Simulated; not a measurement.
# Counting the atoms in a cell of MnAlGe

MnAlGe (space group P4/nmm, No. 129); a = 3.891 Å and c = 5.907 Å. Cell and atoms were relaxed with PBE.

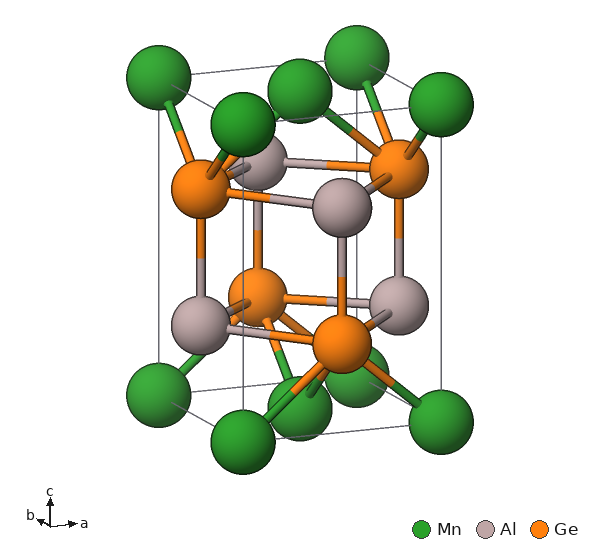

The picture shows more atoms than one cell owns: a corner is shared by eight cells, an edge by four and a face by two. That gives:

| element | place | drawn | share of each | atoms |
| --- | --- | --- | --- | --- |
| Mn | at a corner | 8 | 1/8 | 1 |
| Mn | on a face | 2 | 1/2 | 1 |
| Al | on a face | 4 | 1/2 | 2 |
| Ge | on a face | 4 | 1/2 | 2 |

So the cell holds 2 Mn, 2 Al and 2 Ge, which is two formula units of MnAlGe.

Its volume is 89.41 Å³ and the atoms in it weigh 309.10 u, so the density is 309.10 × 1.6605 / 89.41 = 5.74 g/cm³.

The run (cell relaxation, PBE, spin-polarised, MnAlGe, 6 atoms, k-mesh 8×8×6, cutoff 420 eV) took 60 s on 4 threads of Arm Neoverse V1, shared host.
